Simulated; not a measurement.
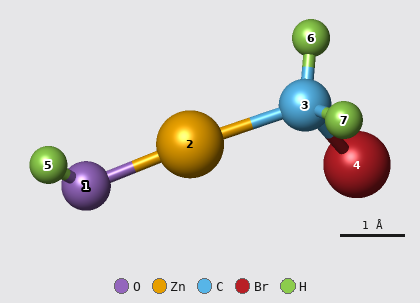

The structure as given in the input (ball-and-stick view, seen at a tilt; atoms are numbered from 1 in the order of the input). Sticks mark near contacts.

## Molecular dynamics, with input and output: CH3BrOZn (part 1 of 2)

CH3BrOZn, computed with RKS BLYP-d3bj/6-31G*.

The geometry comes from this level: PBE0-D4/def2-TZVP. Figures and captions count atoms from 1; the log counts them from 0 in places.

**The input**
```yaml
crystal:
  periodic: [false, false, false]
  atoms:
    - {symbol: O, position_ang: [-1.992209, 1.154670, -0.976093]}
    - {symbol: Zn, position_ang: [-0.529434, 0.404091, -0.314548]}
    - {symbol: C, position_ang: [0.966036, -0.532303, 0.458801]}
    - {symbol: Br, position_ang: [0.258618, -2.167092, 1.275416]}
    - {symbol: H, position_ang: [-1.877717, 1.986869, -1.436813]}
    - {symbol: H, position_ang: [1.709956, -0.856811, -0.265612]}
    - {symbol: H, position_ang: [1.464760, 0.010577, 1.258839]}
basis:
  gaussian: {orbitals: "6-31G*"}
hamiltonian: {xc: {name: BLYP}, dispersion: d3bj}
md: {timestep: 2 fs, n_steps: 30, ensemble: nve, temperature: 700, initial_velocities: maxwell_boltzmann, seed: 414}
```

Run on 4 threads of Arm Neoverse V2, 23 GiB of memory available, shared host.

Command:
```bash
dft run in.yaml --threads 4 --pin off --events-out ev --progress --plain --max-ram 10444MiB
```

**Output**
```
Functional definition: BLYP
  name "BLYP"
  cite "Becke, Phys. Rev. A 38, 3098 (1988) doi:10.1103/PhysRevA.38.3098"
  cite "Lee, Yang & Parr, Phys. Rev. B 37, 785 (1988) doi:10.1103/PhysRevB.37.785"
  parameter beta = 0.0042
  parameter a = 0.04918
  parameter b = 0.132
  parameter c = 0.2533
  parameter d = 0.349
  exchange = b88_x(beta = beta)
  correlation = lyp_c(a = a, b = b, c = c, d = d)
1174 factors; their error is unknown
mean field evaluation 1: about -121568.3467 eV, gradient 9.9e1 eV
mean field evaluation 2: about -121444.9135 eV, gradient 2.3e2 eV
mean field evaluation 4: about -121583.7263 eV, gradient 1.5e1 eV
mean field evaluation 8: about -121584.2857 eV, gradient 2.4e-1 eV
mean field evaluation 16: about -121584.2508 eV, gradient 3.6e-4 eV
mean field -121584.25083693 eV, -4468.1388054921 hartree, gradient 4.7e-5 eV, S^2 0.000000; 0 other end points of the search recorded, 0 dependent functions left out
the calculation of the forces begins
reference -121584.25117129 eV, -4468.1388177797 hartree; 41, 41 occupied and 66, 66 virtual orbitals, 1174 factors
md step     0: t =     0.00 fs  T =   700.0 K  F+E_penalty+E_count = -121584.56375156 eV  E_kin = 0.452410 eV  conserved = -121584.11134156 eV  (27 SCF iters)
these checks for a lower state are left out or cut short: starts, cluster_reference, orbital_swaps, neighbouring_geometries, increment
1174 factors; their error is unknown
mean field -121584.20875480 eV, -4468.1372590021 hartree, gradient 1.7e-5 eV, S^2 0.000000; 0 other end points of the search recorded, 0 dependent functions left out
the calculation of the forces begins
reference -121584.20908931 eV, -4468.1372712954 hartree; 41, 41 occupied and 66, 66 virtual orbitals, 1174 factors
md step     1: t =     2.00 fs  T =   633.5 K  F+E_penalty+E_count = -121584.52120208 eV  E_kin = 0.409451 eV  conserved = -121584.11175059 eV  (29 SCF iters, 5 dispersion substeps)
[... from here on the SCF iterations and repeated set-up lines of each step are left out, up to the last step ...]
md step     2: t =     4.00 fs  T =   494.7 K  F+E_penalty+E_count = -121584.41966987 eV  E_kin = 0.319749 eV  conserved = -121584.09992074 eV  (29 SCF iters, 5 dispersion substeps)
md step     3: t =     6.00 fs  T =   440.3 K  F+E_penalty+E_count = -121584.39893603 eV  E_kin = 0.284587 eV  conserved = -121584.11434881 eV  (31 SCF iters, 5 dispersion substeps)
md step     4: t =     8.00 fs  T =   317.6 K  F+E_penalty+E_count = -121584.30083208 eV  E_kin = 0.205284 eV  conserved = -121584.09554789 eV  (31 SCF iters, 5 dispersion substeps)
md step     5: t =    10.00 fs  T =   298.0 K  F+E_penalty+E_count = -121584.30724672 eV  E_kin = 0.192568 eV  conserved = -121584.11467884 eV  (30 SCF iters, 5 dispersion substeps)
md step     6: t =    12.00 fs  T =   255.3 K  F+E_penalty+E_count = -121584.26993111 eV  E_kin = 0.165024 eV  conserved = -121584.10490673 eV  (30 SCF iters, 5 dispersion substeps)
md step     7: t =    14.00 fs  T =   241.5 K  F+E_penalty+E_count = -121584.25951466 eV  E_kin = 0.156103 eV  conserved = -121584.10341151 eV  (30 SCF iters, 5 dispersion substeps)
md step     8: t =    16.00 fs  T =   313.7 K  F+E_penalty+E_count = -121584.30975557 eV  E_kin = 0.202768 eV  conserved = -121584.10698742 eV  (30 SCF iters, 5 dispersion substeps)
md step     9: t =    18.00 fs  T =   366.8 K  F+E_penalty+E_count = -121584.34634182 eV  E_kin = 0.237091 eV  conserved = -121584.10925099 eV  (30 SCF iters, 5 dispersion substeps)
md step    10: t =    20.00 fs  T =   448.6 K  F+E_penalty+E_count = -121584.39651094 eV  E_kin = 0.289959 eV  conserved = -121584.10655240 eV  (31 SCF iters, 5 dispersion substeps)
md step    11: t =    22.00 fs  T =   566.5 K  F+E_penalty+E_count = -121584.48176268 eV  E_kin = 0.366132 eV  conserved = -121584.11563099 eV  (30 SCF iters, 5 dispersion substeps)
md step    12: t =    24.00 fs  T =   597.6 K  F+E_penalty+E_count = -121584.49010590 eV  E_kin = 0.386247 eV  conserved = -121584.10385913 eV  (30 SCF iters, 5 dispersion substeps)
md step    13: t =    26.00 fs  T =   642.3 K  F+E_penalty+E_count = -121584.53300072 eV  E_kin = 0.415108 eV  conserved = -121584.11789225 eV  (30 SCF iters, 5 dispersion substeps)
md step    14: t =    28.00 fs  T =   552.0 K  F+E_penalty+E_count = -121584.46769171 eV  E_kin = 0.356738 eV  conserved = -121584.11095336 eV  (30 SCF iters, 5 dispersion substeps)
md step    15: t =    30.00 fs  T =   444.3 K  F+E_penalty+E_count = -121584.39198250 eV  E_kin = 0.287146 eV  conserved = -121584.10483604 eV  (30 SCF iters, 5 dispersion substeps)
md step    16: t =    32.00 fs  T =   391.7 K  F+E_penalty+E_count = -121584.37063040 eV  E_kin = 0.253174 eV  conserved = -121584.11745627 eV  (32 SCF iters, 5 dispersion substeps)
md step    17: t =    34.00 fs  T =   262.1 K  F+E_penalty+E_count = -121584.26791515 eV  E_kin = 0.169401 eV  conserved = -121584.09851426 eV  (29 SCF iters, 5 dispersion substeps)
md step    18: t =    36.00 fs  T =   262.1 K  F+E_penalty+E_count = -121584.28017958 eV  E_kin = 0.169383 eV  conserved = -121584.11079643 eV  (30 SCF iters, 5 dispersion substeps)
md step    19: t =    38.00 fs  T =   262.7 K  F+E_penalty+E_count = -121584.27751652 eV  E_kin = 0.169765 eV  conserved = -121584.10775175 eV  (30 SCF iters, 5 dispersion substeps)
md step    20: t =    40.00 fs  T =   310.5 K  F+E_penalty+E_count = -121584.30584019 eV  E_kin = 0.200652 eV  conserved = -121584.10518798 eV  (31 SCF iters, 5 dispersion substeps)
md step    21: t =    42.00 fs  T =   416.4 K  F+E_penalty+E_count = -121584.38032258 eV  E_kin = 0.269092 eV  conserved = -121584.11123050 eV  (30 SCF iters, 5 dispersion substeps)
md step    22: t =    44.00 fs  T =   447.7 K  F+E_penalty+E_count = -121584.40054991 eV  E_kin = 0.289353 eV  conserved = -121584.11119680 eV  (31 SCF iters, 5 dispersion substeps)
md step    23: t =    46.00 fs  T =   451.1 K  F+E_penalty+E_count = -121584.39862545 eV  E_kin = 0.291554 eV  conserved = -121584.10707187 eV  (30 SCF iters, 5 dispersion substeps)
md step    24: t =    48.00 fs  T =   466.0 K  F+E_penalty+E_count = -121584.41754643 eV  E_kin = 0.301162 eV  conserved = -121584.11638438 eV  (31 SCF iters, 5 dispersion substeps)
md step    25: t =    50.00 fs  T =   395.0 K  F+E_penalty+E_count = -121584.35807714 eV  E_kin = 0.255265 eV  conserved = -121584.10281257 eV  (30 SCF iters, 5 dispersion substeps)
md step    26: t =    52.00 fs  T =   360.6 K  F+E_penalty+E_count = -121584.34740566 eV  E_kin = 0.233082 eV  conserved = -121584.11432408 eV  (31 SCF iters, 5 dispersion substeps)
md step    27: t =    54.00 fs  T =   281.9 K  F+E_penalty+E_count = -121584.28657147 eV  E_kin = 0.182216 eV  conserved = -121584.10435559 eV  (31 SCF iters, 5 dispersion substeps)
md step    28: t =    56.00 fs  T =   270.0 K  F+E_penalty+E_count = -121584.27921327 eV  E_kin = 0.174526 eV  conserved = -121584.10468687 eV  (31 SCF iters, 5 dispersion substeps)
md step    29: t =    58.00 fs  T =   315.6 K  F+E_penalty+E_count = -121584.31809699 eV  E_kin = 0.203993 eV  conserved = -121584.11410385 eV  (31 SCF iters, 5 dispersion substeps)
these checks for a lower state are left out or cut short: starts, cluster_reference, orbital_swaps, neighbouring_geometries, increment
1174 factors; their error is unknown
mean field -121583.99873569 eV, -4468.1295409422 hartree, gradient 2.4e-5 eV, S^2 0.000000; 0 other end points of the search recorded, 0 dependent functions left out
the calculation of the forces begins
reference -121583.99907039 eV, -4468.1295532422 hartree; 41, 41 occupied and 66, 66 virtual orbitals, 1174 factors
1174 factors; their error is unknown
mean field evaluation 256: about -121583.8849 eV, gradient 7.9e0 eV
mean field -121583.99873569 eV, -4468.1295409422 hartree, gradient 2.4e-5 eV, S^2 0.000000; 1 other end points of the search recorded, 0 dependent functions left out
the calculation of the forces begins
reference -121583.99907039 eV, -4468.1295532422 hartree; 41, 41 occupied and 66, 66 virtual orbitals, 1174 factors
md step    30: t =    60.00 fs  T =   316.9 K  F+E_penalty+E_count = -121584.30909030 eV  E_kin = 0.204841 eV  conserved = -121584.10424905 eV  (29 SCF iters, 5 dispersion substeps)
```

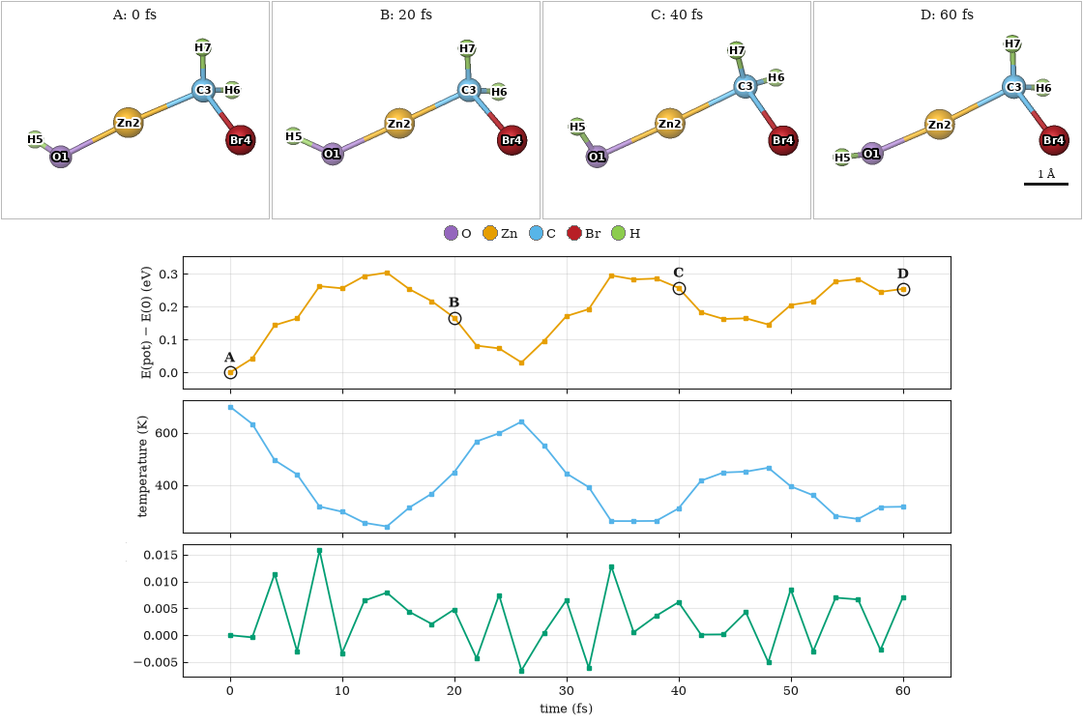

Frames of the molecular dynamics (ball-and-stick, seen at a tilt) above the curves, on which the letters mark them. The trajectory kept here has 31 frames over 60 fs. The temperature starts at 700 K, ranges from 242 to 700 K and averages 353 K over the second half. The potential energy ends 0.255 eV above its first value. The conserved quantity stays within 0.022 eV. After an unweighted best fit of the last frame on the first, the root-mean-square displacement is 0.39 Å, and H5 has moved furthest (0.74 Å).

```
Total energy: -121584.30942500 eV, -4468.1409585639 hartree
Atom 0 at    -1.953608     1.211611    -0.893481 Å, force    -0.349642     0.291553    -1.581708 eV/Å
Atom 1 at    -0.528865     0.416515    -0.401519 Å, force     1.461824    -0.772807     1.769367 eV/Å
Atom 2 at     0.981160    -0.456576     0.550413 Å, force    -1.818498     0.093243    -1.037272 eV/Å
Atom 3 at     0.258579    -2.196283     1.300929 Å, force    -0.063962     0.214086     0.170338 eV/Å
Atom 4 at    -2.699621     1.564307    -0.413116 Å, force    -0.504114     0.172532     0.752647 eV/Å
Atom 5 at     1.695960    -0.818827    -0.141397 Å, force     1.141956    -0.347001    -0.796260 eV/Å
Atom 6 at     1.473941     0.097152     1.326694 Å, force     0.132436     0.348394     0.722887 eV/Å
Dipole moment:     0.109192     0.352247    -0.034765 e Å
```

**Trajectory as extended XYZ (Å, eV, eV/Å), 31 frames, from step=0 to step=30**
```
7
Properties=species:S:1:pos:R:3:forces:R:3 step=0 time_fs=0.0 energy=-121584.56375 temperature=700.0
O    -1.9922    1.1547   -0.9761   -0.0411  -1.0665   0.6069
Zn   -0.5294    0.4041   -0.3145    0.1319   0.1079  -0.0407
C     0.9660   -0.5323    0.4588   -0.3260   0.7353  -0.4699
Br    0.2586   -2.1671    1.2754   -0.3550  -0.7617   0.3760
H    -1.8777    1.9869   -1.4368    0.1912   0.8613  -0.4657
H     1.7100   -0.8568   -0.2656    0.2323  -0.0547  -0.2075
H     1.4648    0.0106    1.2588    0.1667   0.1784   0.2009
7
Properties=species:S:1:pos:R:3:forces:R:3 step=1 time_fs=2.0 energy=-121584.52120 temperature=633.5
O    -1.9677    1.1500   -0.9646   -0.5923  -0.0729  -0.0915
Zn   -0.5320    0.4034   -0.3195    0.5720   0.0906   0.1807
C     0.9461   -0.5270    0.4684    1.3207   0.7774  -0.9019
Br    0.2592   -2.1673    1.2757   -0.3112  -0.7669   0.4076
H    -1.9713    2.0217   -1.4028    0.2306  -0.0006   0.0374
H     1.7281   -0.8388   -0.2942   -0.7768   0.2000   0.6494
H     1.5123    0.0253    1.2557   -0.4431  -0.2276  -0.2817
7
Properties=species:S:1:pos:R:3:forces:R:3 step=2 time_fs=4.0 energy=-121584.41967 temperature=494.7
O    -1.9446    1.1452   -0.9534   -1.4320   1.3992  -0.9415
Zn   -0.5342    0.4028   -0.3244    1.0596   0.0013   0.4549
C     0.9304   -0.5192    0.4752    1.7903   0.8241  -0.9171
Br    0.2595   -2.1678    1.2762   -0.2630  -0.7329   0.4106
H    -2.0561    2.0564   -1.3673    0.4862  -1.2673   0.6337
H     1.7166   -0.8130   -0.2980   -0.8921   0.0843   0.6622
H     1.5428    0.0314    1.2417   -0.7489  -0.3087  -0.3029
7
Properties=species:S:1:pos:R:3:forces:R:3 step=3 time_fs=6.0 energy=-121584.39894 temperature=440.3
O    -1.9249    1.1437   -0.9444   -1.9594   1.0488  -0.9028
Zn   -0.5358    0.4022   -0.3289    1.4413  -0.1304   0.7294
C     0.9204   -0.5087    0.4790    0.8806   0.7168  -0.6281
Br    0.2598   -2.1687    1.2769   -0.2182  -0.6562   0.3862
H    -2.1223    2.0427   -1.3076    0.5098  -0.6811   0.3428
H     1.6708   -0.7841   -0.2764   -0.1181  -0.3279  -0.1616
H     1.5447    0.0256    1.2162   -0.5360   0.0300   0.2341
7
Properties=species:S:1:pos:R:3:forces:R:3 step=4 time_fs=8.0 energy=-121584.30083 temperature=317.6
O    -1.9100    1.1447   -0.9376   -1.7626  -0.7679  -0.3739
Zn   -0.5366    0.4015   -0.3331    1.6541  -0.2409   0.9439
C     0.9133   -0.4960    0.4808   -0.4589   0.4539  -0.2816
Br    0.2599   -2.1699    1.2777   -0.1892  -0.5536   0.3496
H    -2.1690    2.0028   -1.2348   -0.0525   1.3455  -0.3943
H     1.6206   -0.7677   -0.2610    0.8583  -0.7094  -1.0955
H     1.5261    0.0210    1.1996   -0.0491   0.4723   0.8519
7
Properties=species:S:1:pos:R:3:forces:R:3 step=5 time_fs=10.0 energy=-121584.30725 temperature=298.0
O    -1.8993    1.1439   -0.9316   -2.2938   0.1565  -0.8740
Zn   -0.5363    0.4006   -0.3367    1.7879  -0.2881   1.0890
C     0.9047   -0.4818    0.4817    0.0516   0.0182  -0.6533
Br    0.2600   -2.1713    1.2787   -0.1895  -0.4604   0.3244
H    -2.2177    2.0145   -1.1770    0.1529   0.5853  -0.0783
H     1.6032   -0.7785   -0.2875    0.4951  -0.3833  -0.4288
H     1.5055    0.0344    1.2157   -0.0041   0.3718   0.6210
7
Properties=species:S:1:pos:R:3:forces:R:3 step=6 time_fs=12.0 energy=-121584.26993 temperature=255.3
O    -1.8942    1.1435   -0.9278   -3.0826   1.7839  -1.3807
Zn   -0.5351    0.3996   -0.3397    1.7401  -0.2361   1.1226
C     0.8962   -0.4675    0.4804    1.3350  -0.3191  -0.8976
Br    0.2600   -2.1730    1.2799   -0.2019  -0.3685   0.2985
H    -2.2605    2.0486   -1.1223    0.7782  -0.9733   0.3175
H     1.6048   -0.8039   -0.3304   -0.2519   0.2388   0.7727
H     1.4849    0.0621    1.2555   -0.3168  -0.1258  -0.2328
7
Properties=species:S:1:pos:R:3:forces:R:3 step=7 time_fs=14.0 energy=-121584.25951 temperature=241.5
O    -1.8964    1.1474   -0.9274   -2.7026   1.1925  -1.2191
Zn   -0.5327    0.3984   -0.3419    1.3670  -0.0679   1.0017
C     0.8921   -0.4542    0.4763    1.6523  -0.5518  -0.6616
Br    0.2599   -2.1749    1.2813   -0.2095  -0.2663   0.2582
H    -2.2735    2.0454   -1.0554    0.5670  -0.4559   0.1894
H     1.5967   -0.8202   -0.3438   -0.3207   0.5198   1.1313
H     1.4521    0.0850    1.2864   -0.3535  -0.3704  -0.7000
```

Cost: the run behind this (7 atoms in its input) needed 41 s of wall time on 4 threads of Arm Neoverse V2. The machine was shared, so the time is rough. The program was a development build.
